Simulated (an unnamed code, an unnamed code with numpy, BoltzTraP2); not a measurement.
## RbBr: Seebeck coefficient, 900 K against p-type doping, fitted and tested on a withheld row

System: RbBr, 1 Rb and 1 Br in the cell, space group Pm-3m. Cell as run: a = 3.968, b = 3.968, c = 3.968 Å, angles 90.0, 90.0, 90.0°, 2 atoms. From the study “RbBr: band edges, effective masses and transport”.

Method: DFT LDA, scalar-relativistic, plane waves, PAW (unnamed code). Settings shared by all rows: cutoff 420 eV. Semilocal functionals usually give gaps that are too small, and light masses that are too light along with them. Spin–orbit coupling is left out, which can shift and split bands of the heavier elements.

Boltzmann transport in rigid bands with a constant relaxation time, without phonon drag. Mean of the diagonal.

Computed values, one withheld:

```tsv
p-type doping (cm⁻³)	Seebeck coefficient, 900 K (μV/K)
1.000e17	1057.1
1.000e18	858.7
3.000e18	?
1.000e19	660.3
3.000e19	565.9
1.000e20	462.8
3.000e20	370.0
1.000e21	271.9
```

What Seebeck coefficient, 900 K should the row at p-type doping = 3.000e18 cm⁻³ hold? Fit a suitable law to the other rows.

**Law.** For a non-degenerate semiconductor the Seebeck coefficient moves by (k/e) ln 10 = 198 μV/K for each decade of carriers, a straight line in log10 n. Only rows with |S| over 200 μV/K (a picked bound, near the onset of degeneracy) and past any maximum of |S| are used. In symbols, S = c0 + c1 log10 n, with Seebeck coefficient, 900 K in μV/K.

**Fit.** Least squares on 7 rows: the means are 19.2791 for log10 n and 606.671 for the value; the sums about the means are Sxx = 11.8636 and Sxy = -2335.31. So c1 = Sxy/Sxx = -196.847 and c0 = 606.671 − c1 × 19.2791 = 4401.7.

```tsv
p-type doping (cm⁻³)	log10 n	computed	fit	computed − fit
1.000e17	17	1057.1	1055.30	1.80
1.000e18	18	858.7	858.45	0.25
1.000e19	19	660.3	661.61	-1.31
3.000e19	19.477	565.9	567.71	-1.81
1.000e20	20	462.8	464.76	-1.96
3.000e20	20.477	370.0	370.86	-0.86
1.000e21	21	271.9	267.91	3.99
```

The slope is -197 μV/K a decade, 99 % of the non-degenerate 198.

**Prediction.** At p-type doping = 3.000e18 cm⁻³, log10 n = 18.477, so the law predicts 764.56 μV/K. The computed value is 764.0 μV/K, 0.56 below the prediction (0.1 % of it). The row lies between fitted rows, so this is an interpolation. The miss is smaller than the rms residual of the fit, 2.03.

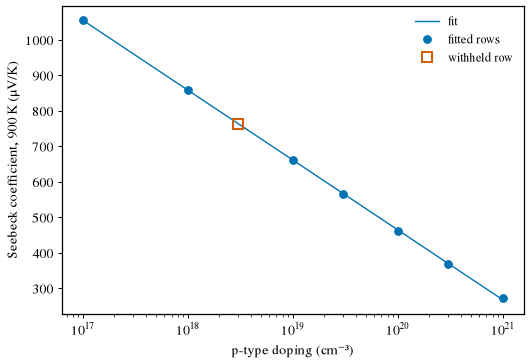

The rows, the fitted law and the withheld row.

Measured cost of this study's runs, whether or not they are used above (unnamed code, LDA, RbBr, 2 atoms, cutoff 420 eV), all on 2 threads of Arm Neoverse V2, shared host:

| run | k-mesh | dense mesh | runs | wall time |
| --- | --- | --- | --- | --- |
| SCF | 4×4×4 | – | 1 | 0.37 s |
| cell relaxation | 6×6×6 | – | 3 | 1.1 to 3.2 s each |
| SCF, dense-mesh levels and bands, from a saved state | 6×6×6 | 16×16×16 | 1 | 3 s |
| SCF and states at listed k-points, from a saved state | 6×6×6 | – | 1 | 3.6 s |

[Launcher and loader lines and one remark on files are left out of these logs.]

[Logs are printed without paths, hosts, clocks, repeated set-up lines and the standing remarks that a program may print on its own settings, such as how far it seeks lower states.]

[Hosts, paths, dates, database ids (printed as entryN), source tags and the programs' standing remarks are cut or masked in the printed files.]
